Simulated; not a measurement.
**Single-point calculation of Si₂H₄Cl (charge +1)**

Si₂H₄Cl, charge +1, computed with RKS wB97M-V/def2-TZVPP.

The geometry comes from this level: PBE0-D4/def2-TZVP.

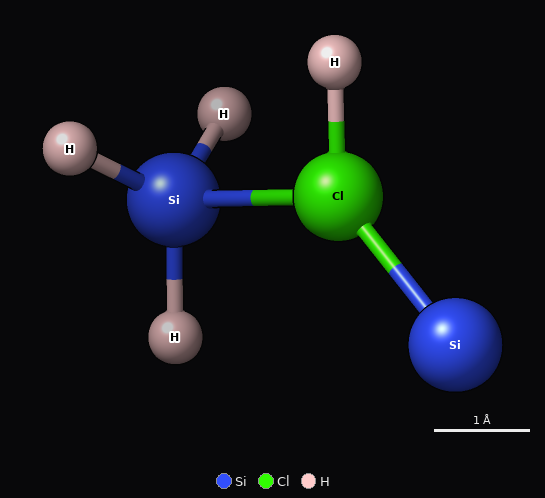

Fig. 1: The input geometry (ball-and-stick view, seen at a tilt). Bond lengths as drawn: Cl–H 1.43 Å, Cl–Si 2.15 to 2.30 Å and H–Si 1.47 Å.

The input:
```yaml
crystal:
  periodic: [false, false, false]
  atoms:
    - {symbol: Si, position_ang: [-0.920545, 0.555587, -0.312092]}
    - {symbol: Si, position_ang: [1.375437, -2.669380, 0.622845]}
    - {symbol: Cl, position_ang: [0.980053, -0.577404, 0.330647]}
    - {symbol: H, position_ang: [-1.785174, -0.622506, -0.488206]}
    - {symbol: H, position_ang: [-0.426133, 1.240492, -1.520188]}
    - {symbol: H, position_ang: [-1.140020, 1.405051, 0.872351]}
    - {symbol: H, position_ang: [1.788349, 0.594693, 0.464007]}
basis:
  gaussian: {orbitals: def2-TZVPP}
total_charge: 1
hamiltonian: {xc: {name: wB97M-V}}
```

Hardware: 2 threads of Arm Neoverse V2, 23 GiB of memory available, shared host.

Run as:
```bash
dft run in.yaml --threads 2 --pin off --events-out ev --progress --plain --max-ram 4352MiB
```

What the program printed:
```
Functional definition: wB97M-V
  name "wB97M-V"
  cite "Mardirossian & Head-Gordon, J. Chem. Phys. 144, 214110 (2016) doi:10.1063/1.4952647"
  cite "Becke, J. Chem. Phys. 107, 8554 (1997) doi:10.1063/1.475007"
  cite "Vydrov & Van Voorhis, J. Chem. Phys. 133, 244103 (2010) doi:10.1063/1.3521275"
  # Of w^i u^j: cxij and so on, Table III.
  parameter omega = 0.3/bohr
  parameter cx = 0.15
  parameter cx01 = 1.007
  parameter cx10 = 0.259
  parameter css00 = 0.443
  parameter css04 = -1.437
  parameter css10 = -4.535
  parameter css20 = -3.390
  parameter css43 = 4.278
  parameter cos00 = 1.000
  parameter cos10 = 1.358
  parameter cos20 = 2.924
  parameter cos21 = -8.812
  parameter cos60 = -1.390
  parameter cos61 = 9.142
  parameter b = 6.0
  parameter c = 0.01
  gx(w, u) = 1 - cx + cx01*u + cx10*w
  gss(w, u) = css00 + css04*u^4 + css10*w + css20*w^2 + css43*w^4*u^3
  gos(w, u) = cos00 + cos10*w + (cos20 + cos21*u)*w^2 + (cos60 + cos61*u)*w^6
  exchange = spin_sum(e_x_unif_sr(omega)*gx(b97_w, b97_u_x)) + cx*exact_x_sr(omega) + exact_x_lr(omega)
  correlation = spin_sum(e_c_pw_mod_same_spin*gss(b97_w, b97_u_same))
      + integral(e_c_pw_mod_opposite_spin*gos(b97_w_opposite, b97_u_opposite)) + vv10(b, c)
1128 factors; their error is unknown
227 factors; integrals over basis functions are off by at most 7.8e-5 eV
mean field evaluation 1: about -28327.7037 eV, gradient 2.1e1 eV
mean field evaluation 2: about -28328.2311 eV, gradient 2.0e1 eV
mean field evaluation 4: about -28329.2315 eV, gradient 9.9e-1 eV
mean field evaluation 8: about -28329.2461 eV, gradient 5.1e-2 eV
mean field evaluation 16: about -28329.2672 eV, gradient 2.9e-4 eV
mean field -28329.26724677 eV, -1041.0813690519 hartree, gradient 3.6e-5 eV, S^2 0.000000; 0 other end points of the search recorded, 0 dependent functions left out
reference -28329.26729778 eV, -1041.0813709265 hartree; 24, 24 occupied and 158, 158 virtual orbitals, 1128 factors
Total energy: -28329.26729778 eV, -1041.0813709265 hartree
```

Summary:

| quantity | value |
| --- | --- |
| outcome | converged |
| total energy | −28329.2673 eV |
| SCF solution under orbital rotations | stable |
| wall time | 8.5 s (CPU time 16 s) |
| peak memory | 0.39 GiB |
